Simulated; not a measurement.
# Geometry relaxation of LiSi16C16 (part 1 of 3)

- system: LiSi16C16 (defect cell, 33 atoms in the cell)
- method: DFT PBE, scalar-relativistic, plane waves, PAW, spin-polarised

The structure derives from a Materials Project entry. It belongs to a series of runs on one base structure; here: Li interstitial, charge +0, atoms relaxed.

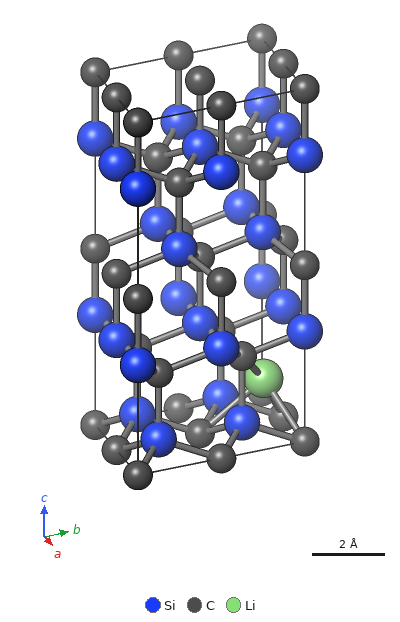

Fig. 1: The structure as given in the input (ball-and-stick view of the cell of the calculation, seen slightly off an axis).

Input:
```yaml
crystal:
  lattice:
    - [3.0941201811, -5.3591733586, 0.0]
    - [-6.1882403624, 1.0e-10, 0.0]
    - [0.0, 0.0, -10.1293391981]
  atoms:
    - { symbol: Si, position: [0.3333333333, 0.1666666667, 0.0621558122] }
    - { symbol: Si, position: [0.8333333333, 0.1666666667, 0.0621558122] }
    - { symbol: Si, position: [0.3333333333, 0.6666666667, 0.0621558122] }
    - { symbol: Si, position: [0.8333333333, 0.6666666667, 0.0621558122] }
    - { symbol: Si, position: [0.1666666667, 0.3333333333, 0.5621558122] }
    - { symbol: Si, position: [0.6666666667, 0.3333333333, 0.5621558122] }
    - { symbol: Si, position: [0.1666666667, 0.8333333333, 0.5621558122] }
    - { symbol: Si, position: [0.6666666667, 0.8333333333, 0.5621558122] }
    - { symbol: Si, position: [0.5, 0.5, 0.3121004435] }
    - { symbol: Si, position: [1.0, 0.5, 0.3121004435] }
    - { symbol: Si, position: [0.5, 1.0, 0.3121004435] }
    - { symbol: Si, position: [1.0, 1.0, 0.3121004435] }
    - { symbol: Si, position: [0.5, 0.5, 0.8121004435] }
    - { symbol: Si, position: [1.0, 0.5, 0.8121004435] }
    - { symbol: Si, position: [0.5, 1.0, 0.8121004435] }
    - { symbol: Si, position: [1.0, 1.0, 0.8121004435] }
    - { symbol: C, position: [0.3333333333, 0.1666666667, 0.2501925541] }
    - { symbol: C, position: [0.8333333333, 0.1666666667, 0.2501925541] }
    - { symbol: C, position: [0.3333333333, 0.6666666667, 0.2501925541] }
    - { symbol: C, position: [0.8333333333, 0.6666666667, 0.2501925541] }
    - { symbol: C, position: [0.1666666667, 0.3333333333, 0.7501925541] }
    - { symbol: C, position: [0.6666666667, 0.3333333333, 0.7501925541] }
    - { symbol: C, position: [0.1666666667, 0.8333333333, 0.7501925541] }
    - { symbol: C, position: [0.6666666667, 0.8333333333, 0.7501925541] }
    - { symbol: C, position: [0.0, 0.0, 0.4995521901] }
    - { symbol: C, position: [0.5, 0.0, 0.4995521901] }
    - { symbol: C, position: [0.0, 0.5, 0.4995521901] }
    - { symbol: C, position: [0.5, 0.5, 0.4995521901] }
    - { symbol: C, position: [0.0, 0.0, 0.9995521901] }
    - { symbol: C, position: [0.5, 0.0, 0.9995521901] }
    - { symbol: C, position: [0.0, 0.5, 0.9995521901] }
    - { symbol: C, position: [0.5, 0.5, 0.9995521901] }
    - { symbol: Li, position: [0.6754771721, 0.8362656683, 0.1481617992], spin: 1.0 }
basis:
  ecutwfc: 420
  xc_grid: 2
kpoints:
  mp_grid: { grid: [2, 2, 2], shift: [0.0, 0.0, 0.0] }
hamiltonian:
  xc: pbe
scf:
  occupations: { method: gaussian, width: 0.02 }
output:
  forces: true
  stress: false
  eigenvalues: true
  populations: true
  write_density: true
  write_potential: true
  elf: true
  volumetric_format: npy
magnetization:
  spin_polarized: true
relax:
  adjacent_minimum: "off"
  f_tol: 0.02
  max_steps: 60
```

Launched with:
```bash
dft run input.yaml --threads 4 --pin off --max-ram 10240MiB --backend cpu --events-out ev --progress --plain --runs-dir out
```

Output:
```
Engine: dft, x86_64-unknown-linux-gnu
Pseudopotentials: kind: paw
Pseudopotential: Si, paw, valence charge 4, recommended cutoff 420 eV (normal), Si.paw
Pseudopotential: C, paw, valence charge 4, recommended cutoff 420 eV (normal), C.paw
Pseudopotential: Li, paw, valence charge 3, recommended cutoff 420 eV (normal), Li.paw
Functional definition: PBE
  parameter kappa = 0.804
  parameter beta = 0.06672455060314922
  exchange = pbe_x(kappa = kappa, mu = beta*pi^2/3)
  correlation = pbe_c(beta = beta)
Crystal: 33 atoms, lattice volume = 335.928 Å³
Basis set: ecut = 420 eV, 6603 PW (Γ), exchange–correlation on 90×90×144 points (8 copies of the dense FFT grid, shifted against one another)
Bands: 99, of which v1, the nominal top of the filled ones, is band 66 counted from 1 (65 counted from 0)
Symmetry: 1 space group operations
Space group: P1 (ITA 1), of the structure as read, at distance tolerance 7.0e-5 Å
Magnetic group: BNS 1.1 (UNI 1), of the structure as read, at distance tolerance 7.0e-5 Å
k-points: 8
Non-local potential: Si, projectors of the file, l = 0: 2, l = 1: 2, l = 2: 2
Non-local potential: C, projectors of the file, l = 0: 2, l = 1: 2, l = 2: 1
Non-local potential: Li, projectors of the file, l = 0: 3, l = 1: 2, l = 2: 1
PAW form: soft (Blöchl's): semilocal exchange-correlation on the pseudo side does not see the compensation charge
PAW one-centre angular grid: Si, 110 points (default); XC on 64 Gauss nodes
PAW one-centre angular grid: C, 110 points (default); XC on 64 Gauss nodes
PAW one-centre angular grid: Li, 110 points (default); XC on 64 Gauss nodes
Initial density: superposition of atomic densities (chi_scale 0.1, normalization cell, long waves kept (reshape's long-wave potential 0.23 eV rms))
Starting moments: Σ|m| = 1 μB on 1 of 33 sites
Initial wavefunctions: pseudopotential atomic-orbital guess
Functional: x = pbe(κ = 0.804, μ = 0.2195149727645171), c = pbe(β = 0.06672455060314922)
SCF iter   1: F=—  HF=-14421.848643 eV  |F-HF|=—  |Δ(HF+E_count)|=         —  Δρ=7.77e-2 (↑7.67e-2 ↓7.77e-2)  dr2=9.13e1  dr2_m=1.88e0  M=0.002 μB ∫|m|=0.097 μB  β_m=0.30  ethr=3.10e-3  ⟨swp⟩=6.2  Hψ=7279  notcnv=0  defer=151
preconditioner: auto → Resta (q_TF=auto, 2.332 Å⁻¹)  ε∞=4.3  [insulator: Δε(μ)=0.069 eV  Ē_g=12.707 eV  σ=0.020 eV  W_gap=0.98  n_scr=66 (ndim 8)  ℏωp=23.0 eV  f_vac=0.000  D(μ)=0.37/eV (n_scr^D=0)  ε∞_Penn≈4.3]
spin=Collinear: Resta preconditioning applied to the charge; magnetization (m = ρ↑ − ρ↓) channel mixes plain (no charge-response kernel on spin).
SCF iter   2: F=—  HF=-14402.643335 eV  |F-HF|=—  |Δ(HF+E_count)|=    1.92e1  Δρ=4.49e-2 (↑4.40e-2 ↓4.49e-2)  dr2=2.86e1  dr2_m=9.37e-1  M=0.073 μB ∫|m|=0.116 μB  β_m=0.30  ethr=3.10e-3  ⟨swp⟩=3.0  Hψ=3068  notcnv=0  defer=422
preconditioner: auto → Kerker (q_TF=auto, 2.332 Å⁻¹)  [metal: Δε(μ)=0.016 eV  Ē_g=12.332 eV  σ=0.020 eV  W_gap=0.42  n_scr=66 (ndim 8)  ℏωp=23.0 eV  f_vac=0.000  D(μ)=7.77/eV (n_scr^D=42)]
spin=Collinear: Kerker preconditioning applied to the charge; magnetization (m = ρ↑ − ρ↓) channel mixes plain (no charge-response kernel on spin).
SCF iter   3: F=—  HF=-14394.767987 eV  |F-HF|=—  |Δ(HF+E_count)|=    7.88e0  Δρ=1.95e-2 (↑1.89e-2 ↓1.95e-2)  dr2=1.98e0  dr2_m=4.71e-1  M=0.073 μB ∫|m|=0.117 μB  β_m=0.30  ethr=3.10e-3  ⟨swp⟩=3.8  Hψ=2526  notcnv=0  defer=422
SCF iter   4: F=—  HF=-14394.605677 eV  |F-HF|=—  |Δ(HF+E_count)|=   1.62e-1  Δρ=9.82e-3 (↑9.55e-3 ↓9.82e-3)  dr2=2.11e-1  dr2_m=2.36e-1  M=0.089 μB ∫|m|=0.121 μB  β_m=0.30  ethr=1.51e-3  ⟨swp⟩=2.0  Hψ=1931  notcnv=0  defer=422
SCF iter   5: F=—  HF=-14394.662789 eV  |F-HF|=—  |Δ(HF+E_count)|=   5.71e-2  Δρ=6.47e-3 (↑6.36e-3 ↓6.47e-3)  dr2=3.01e-2  dr2_m=1.18e-1  M=0.093 μB ∫|m|=0.122 μB  β_m=0.30  ethr=1.61e-4  ⟨swp⟩=2.2  Hψ=2214  notcnv=0  defer=422
SCF iter   6: F=—  HF=-14394.694038 eV  |F-HF|=—  |Δ(HF+E_count)|=   3.12e-2  Δρ=4.42e-3 (↑4.39e-3 ↓4.42e-3)  dr2=4.29e-3  dr2_m=5.92e-2  M=0.101 μB ∫|m|=0.127 μB  β_m=0.30  ethr=2.30e-5  ⟨swp⟩=2.2  Hψ=2327  notcnv=0  defer=422
Mixer restart at iter 6: flushing history
spin-set hold released at iteration 6 (site moments contracting): the magnetisation degrees of freedom join the quasi-Newton model from the next iteration; the mixer history was flushed
SCF iter   7: F=—  HF=-14394.707346 eV  |F-HF|=—  |Δ(HF+E_count)|=   1.33e-2  Δρ=3.13e-3 (↑3.10e-3 ↓3.13e-3)  dr2=2.65e-3  dr2_m=2.97e-2  M=0.111 μB ∫|m|=0.135 μB  β_m=0.65  ethr=3.27e-6  ⟨swp⟩=2.0  Hψ=2176  notcnv=0  defer=422
SCF iter   8: F=—  HF=-14394.721369 eV  |F-HF|=—  |Δ(HF+E_count)|=   1.40e-2  Δρ=1.27e-4 (↑1.27e-4 ↓1.19e-4)  dr2=5.45e-4  dr2_m=2.91e-5  M=0.158 μB ∫|m|=0.178 μB  β_m=0.82  ethr=2.02e-6  ⟨swp⟩=2.0  Hψ=2341  notcnv=0  defer=422
SCF iter   9: F=—  HF=-14394.720672 eV  |F-HF|=—  |Δ(HF+E_count)|=   6.97e-4  Δρ=1.00e-4 (↑1.00e-4 ↓9.35e-5)  dr2=2.82e-4  dr2_m=2.18e-5  M=0.186 μB ∫|m|=0.207 μB  β_m=0.91  ethr=4.16e-7  ⟨swp⟩=2.1  Hψ=2047  notcnv=0  defer=422
SCF iter  10: F=—  HF=-14394.720885 eV  |F-HF|=—  |Δ(HF+E_count)|=   2.12e-4  Δρ=3.50e-5 (↑3.50e-5 ↓3.35e-5)  dr2=2.67e-5  dr2_m=1.96e-6  M=0.230 μB ∫|m|=0.262 μB  β_m=0.96  ethr=2.16e-7  ⟨swp⟩=2.0  Hψ=2224  notcnv=0  defer=422
SCF iter  11: F=—  HF=-14394.720887 eV  |F-HF|=—  |Δ(HF+E_count)|=   2.50e-6  Δρ=1.24e-5 (↑9.23e-6 ↓1.24e-5)  dr2=5.59e-6  dr2_m=1.26e-7  M=0.232 μB ∫|m|=0.266 μB  β_m=0.98  ethr=7.63e-9  ⟨swp⟩=21.4  Hψ=15557  notcnv=0
SCF iter  12: F=—  HF=-14394.720887 eV  |F-HF|=—  |Δ(HF+E_count)|=   1.90e-7  Δρ=5.96e-6 (↑5.93e-6 ↓5.96e-6)  dr2=1.37e-6  dr2_m=5.54e-8  M=0.232 μB ∫|m|=0.266 μB  β_m=0.99  ethr=4.27e-9  ⟨swp⟩=10.9  Hψ=10219  notcnv=0
SCF iter  13: F=-14394.720887 eV  HF=-14394.720888 eV  |F-HF|=8.87e-8  |Δ(HF+E_count)|=   2.30e-7  Δρ=2.53e-6 (↑2.22e-6 ↓2.53e-6)  dr2=1.40e-7  dr2_m=5.89e-9  M=0.231 μB ∫|m|=0.265 μB  ethr=1.05e-9  ⟨swp⟩=8.2  Hψ=8699  notcnv=0
SCF 1 converged in 13 iterations: F = -14394.720887 eV  dr2 = 1.40e-7
  greatest PAW one-centre occupation: 1.001 electrons in one spin orbital (limit 2), on the Li atom at site 32 (counted from 0), in its partial waves of l = 0
relax step   1: F+E_penalty+E_count = -14394.72088743 eV  Δ(F+E_penalty+E_count) = +0.000e0 eV  max|allowed force component| = 3.480e0 eV/Å  Δτ_max = 0.0000 Å  (13 SCF iters, dr2 threshold 1.00e-5 eV, accepted)
Initial density: handed on by an earlier stage of this run
Starting moments: Σ|m| = 1 μB on 1 of 33 sites; this step starts from the density that it was given
Initial wavefunctions: those handed on with the density
iter 1 solved again at ethr=8.81e-5 eV; its pass at ethr=3.10e-3 eV (dr2=1.15e-1 eV) is discarded
SCF iter   1: F=—  HF=-14395.485233 eV  |F-HF|=—  |Δ(HF+E_count)|=         —  Δρ=3.48e-3 (↑3.27e-3 ↓3.48e-3)  dr2=1.19e-1  dr2_m=1.28e-2  M=0.230 μB ∫|m|=0.269 μB  β_m=0.30  ethr=8.81e-5  ⟨swp⟩=2.0  Hψ=5318  notcnv=0  defer=434
preconditioner: auto → Resta (q_TF=auto, 2.332 Å⁻¹)  ε∞=4.7  [insulator: Δε(μ)=0.039 eV  Ē_g=11.929 eV  σ=0.020 eV  W_gap=0.83  n_scr=66 (ndim 8)  ℏωp=23.0 eV  f_vac=0.000  D(μ)=4.64/eV (n_scr^D=22)  ε∞_Penn≈4.7]
spin=Collinear: Resta preconditioning applied to the charge; magnetization (m = ρ↑ − ρ↓) channel mixes plain (no charge-response kernel on spin).
SCF iter   2: F=—  HF=-14395.485649 eV  |F-HF|=—  |Δ(HF+E_count)|=   4.16e-4  Δρ=2.47e-3 (↑2.32e-3 ↓2.47e-3)  dr2=5.17e-2  dr2_m=7.13e-3  M=0.241 μB ∫|m|=0.273 μB  β_m=0.61  ethr=8.81e-5  ⟨swp⟩=2.0  Hψ=2093  notcnv=0  defer=434
SCF iter   3: F=—  HF=-14395.490907 eV  |F-HF|=—  |Δ(HF+E_count)|=   5.26e-3  Δρ=4.54e-4 (↑4.35e-4 ↓4.54e-4)  dr2=1.89e-3  dr2_m=2.27e-4  M=0.249 μB ∫|m|=0.273 μB  β_m=0.67  ethr=3.94e-5  ⟨swp⟩=3.0  Hψ=2346  notcnv=0  defer=434
SCF iter   4: F=—  HF=-14395.491089 eV  |F-HF|=—  |Δ(HF+E_count)|=   1.82e-4  Δρ=1.01e-4 (↑9.61e-5 ↓1.01e-4)  dr2=1.04e-4  dr2_m=3.23e-6  M=0.249 μB ∫|m|=0.272 μB  β_m=0.81  ethr=1.44e-6  ⟨swp⟩=2.0  Hψ=2491  notcnv=0  defer=434
iter 5 did not close the SCF: its close was put off for a magnetic moment that had not settled (scf_convergence_deferred on its scf_iter line)
SCF iter   5: F=-14395.491109 eV  HF=-14395.491113 eV  |F-HF|=3.85e-6  |Δ(HF+E_count)|=   2.36e-5  Δρ=2.65e-5 (↑2.65e-5 ↓2.55e-5)  dr2=1.17e-5  dr2_m=4.94e-7  M=0.249 μB ∫|m|=0.273 μB  β_m=0.82  ethr=7.63e-8  ⟨swp⟩=16.8  Hψ=14425  notcnv=0
SCF iter   6: F=-14395.491115 eV  HF=-14395.491115 eV  |F-HF|=2.09e-7  |Δ(HF+E_count)|=   2.09e-6  Δρ=9.81e-6 (↑8.45e-6 ↓9.81e-6)  dr2=8.42e-7  dr2_m=8.38e-8  M=0.249 μB ∫|m|=0.273 μB  ethr=8.94e-9  ⟨swp⟩=9.8  Hψ=10723  notcnv=0
SCF 2 converged in 6 iterations: F = -14395.491115 eV  dr2 = 8.42e-7
[... from here on the iterations of each SCF are left out, up to the last one ...]
relax step   2: F+E_penalty+E_count = -14395.49111508 eV  Δ(F+E_penalty+E_count) = -7.702e-1 eV  max|allowed force component| = 1.722e0 eV/Å  Δτ_max = 0.0678 Å  (6 SCF iters, dr2 threshold 1.00e-4 eV, accepted)
preconditioner: auto → Resta (q_TF=auto, 2.332 Å⁻¹)  ε∞=4.7  [insulator: Δε(μ)=0.083 eV  Ē_g=11.930 eV  σ=0.020 eV  W_gap=1.00  n_scr=66 (ndim 8)  ℏωp=23.0 eV  f_vac=0.000  D(μ)=0.14/eV (n_scr^D=0)  ε∞_Penn≈4.7]
spin=Collinear: Resta preconditioning applied to the charge; magnetization (m = ρ↑ − ρ↓) channel mixes plain (no charge-response kernel on spin).
SCF 3 converged in 5 iterations: F = -14395.718633 eV  dr2 = 3.27e-6
relax step   3: F+E_penalty+E_count = -14395.71863283 eV  Δ(F+E_penalty+E_count) = -2.275e-1 eV  max|allowed force component| = 8.052e-1 eV/Å  Δτ_max = 0.0860 Å  (5 SCF iters, dr2 threshold 1.00e-4 eV, accepted)
preconditioner: auto → Resta (q_TF=auto, 2.332 Å⁻¹)  ε∞=4.7  [insulator: Δε(μ)=0.031 eV  Ē_g=11.928 eV  σ=0.020 eV  W_gap=0.72  n_scr=66 (ndim 8)  ℏωp=23.0 eV  f_vac=0.000  D(μ)=7.74/eV (n_scr^D=42)  ε∞_Penn≈4.7]
spin=Collinear: Resta preconditioning applied to the charge; magnetization (m = ρ↑ − ρ↓) channel mixes plain (no charge-response kernel on spin).
SCF 4 converged in 7 iterations: F = -14395.812908 eV  dr2 = 4.64e-7
relax step   4: F+E_penalty+E_count = -14395.81290788 eV  Δ(F+E_penalty+E_count) = -9.428e-2 eV  max|allowed force component| = 1.923e-1 eV/Å  Δτ_max = 0.2000 Å  (7 SCF iters, dr2 threshold 1.00e-4 eV, accepted)
preconditioner: auto → Resta (q_TF=auto, 2.332 Å⁻¹)  ε∞=4.7  [insulator: Δε(μ)=0.071 eV  Ē_g=11.924 eV  σ=0.020 eV  W_gap=0.99  n_scr=66 (ndim 8)  ℏωp=23.0 eV  f_vac=0.000  D(μ)=0.60/eV (n_scr^D=0)  ε∞_Penn≈4.7]
spin=Collinear: Resta preconditioning applied to the charge; magnetization (m = ρ↑ − ρ↓) channel mixes plain (no charge-response kernel on spin).
SCF 5 converged in 6 iterations: F = -14395.820548 eV  dr2 = 3.53e-8
relax step   5: F+E_penalty+E_count = -14395.82054844 eV  Δ(F+E_penalty+E_count) = -7.641e-3 eV  max|allowed force component| = 3.216e-2 eV/Å  Δτ_max = 0.0171 Å  (6 SCF iters, dr2 threshold 2.31e-6 eV, accepted)
SCF iter   1: F=—  HF=-14395.820249 eV  |F-HF|=—  |Δ(HF+E_count)|=         —  Δρ=2.18e-4 (↑1.93e-4 ↓2.18e-4)  dr2=7.86e-5  dr2_m=1.18e-4  M=0.247 μB ∫|m|=0.280 μB  β_m=0.30  ethr=5.24e-7  ⟨swp⟩=2.0  Hψ=3114  notcnv=0  defer=260
preconditioner: auto → Resta (q_TF=auto, 2.332 Å⁻¹)  ε∞=4.7  [insulator: Δε(μ)=0.070 eV  Ē_g=11.924 eV  σ=0.020 eV  W_gap=0.99  n_scr=66 (ndim 8)  ℏωp=23.0 eV  f_vac=0.000  D(μ)=0.67/eV (n_scr^D=0)  ε∞_Penn≈4.7]
spin=Collinear: Resta preconditioning applied to the charge; magnetization (m = ρ↑ − ρ↓) channel mixes plain (no charge-response kernel on spin).
SCF iter   2: F=—  HF=-14395.820531 eV  |F-HF|=—  |Δ(HF+E_count)|=   2.83e-4  Δρ=1.61e-4 (↑1.43e-4 ↓1.61e-4)  dr2=3.25e-5  dr2_m=6.52e-5  M=0.247 μB ∫|m|=0.280 μB  β_m=0.65  ethr=6.00e-8  ⟨swp⟩=2.0  Hψ=1840  notcnv=0  defer=261
SCF iter   3: F=—  HF=-14395.820686 eV  |F-HF|=—  |Δ(HF+E_count)|=   1.54e-4  Δρ=1.48e-5 (↑1.36e-5 ↓1.48e-5)  dr2=5.57e-7  dr2_m=5.20e-7  M=0.247 μB ∫|m|=0.279 μB  β_m=0.71  ethr=2.48e-8  ⟨swp⟩=2.0  Hψ=2201  notcnv=0  defer=261
SCF iter   4: F=—  HF=-14395.820686 eV  |F-HF|=—  |Δ(HF+E_count)|=   4.32e-7  Δρ=2.08e-6 (↑1.84e-6 ↓2.08e-6)  dr2=1.03e-7  dr2_m=1.34e-9  M=0.247 μB ∫|m|=0.279 μB  β_m=0.76  ethr=7.63e-11  ⟨swp⟩=12.9  Hψ=10966  notcnv=0
iter 5 did not close the SCF: its close was put off for a magnetic moment that had not settled (scf_convergence_deferred on its scf_iter line)
SCF iter   5: F=-14395.820686 eV  HF=-14395.820686 eV  |F-HF|=8.71e-9  |Δ(HF+E_count)|=   1.02e-8  Δρ=7.88e-7 (↑7.09e-7 ↓7.88e-7)  dr2=1.75e-8  dr2_m=3.58e-10  M=0.247 μB ∫|m|=0.279 μB  β_m=0.80  ethr=7.63e-11  ⟨swp⟩=7.1  Hψ=7437  notcnv=0
SCF iter   6: F=-14395.820686 eV  HF=-14395.820686 eV  |F-HF|=5.28e-10  |Δ(HF+E_count)|=   2.02e-9  Δρ=3.35e-7 (↑3.02e-7 ↓3.35e-7)  dr2=2.10e-9  dr2_m=4.22e-11  M=0.247 μB ∫|m|=0.279 μB  ethr=1.34e-11  ⟨swp⟩=5.1  Hψ=7039  notcnv=0
SCF 6 converged in 6 iterations: F = -14395.820686 eV  dr2 = 2.10e-9
relax step   6: F+E_penalty+E_count = -14395.82068595 eV  Δ(F+E_penalty+E_count) = -1.375e-4 eV  max|allowed force component| = 4.845e-3 eV/Å  Δτ_max = 0.0030 Å  (6 SCF iters, accepted)
```

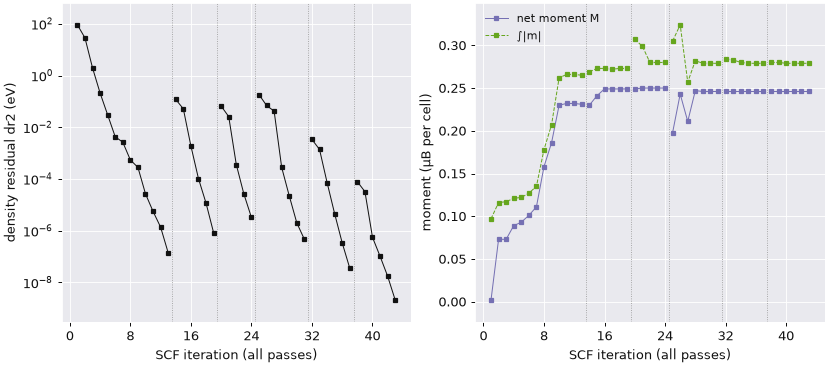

Fig. 2: Convergence of the self-consistent field: density residual dr2 and magnetic moment against the SCF iteration. The dotted lines part the SCF passes of the relaxation: geometry steps, rejected trials and re-solves on a re-selected basis. The 6 passes take 5 to 13 iterations each, 43 in all. The net moment goes from 0.0 to 0.2 μB per cell.

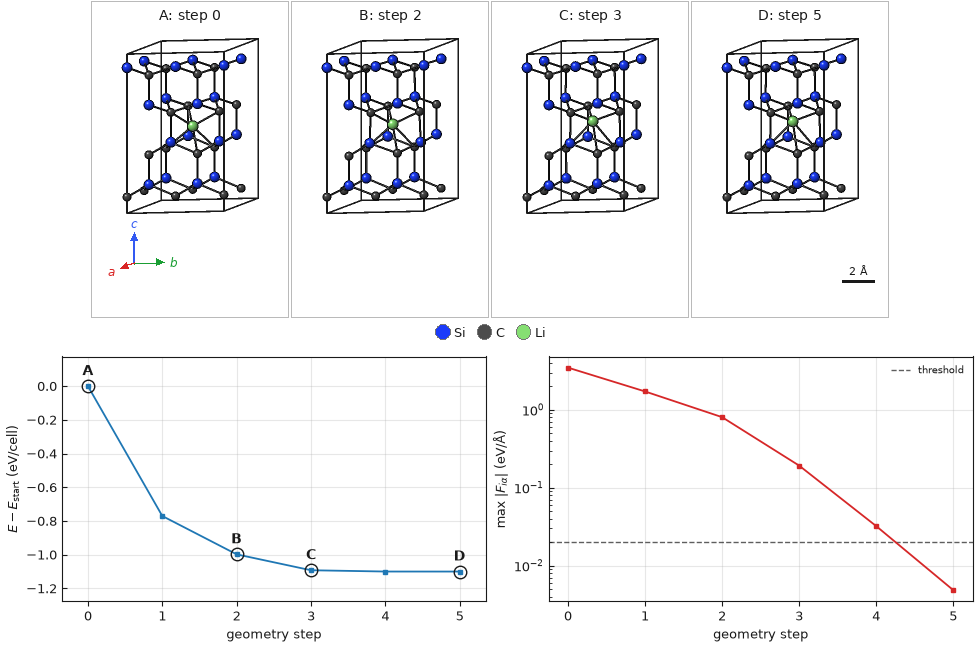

Fig. 3: Frames of the relaxation (ball-and-stick view of the cell of the calculation (origin shifted), seen slightly off an axis) above the curves, on which the letters mark them (the first geometry is step 0 here and step 1 in the log).

The PBE relaxation behind this (33 atoms in its input) needed 66 s (wall time) on 4 threads of Intel Xeon Platinum 8488C (Sapphire Rapids), with a peak memory of 1.4 GiB. The host was shared, and the program was a development build.
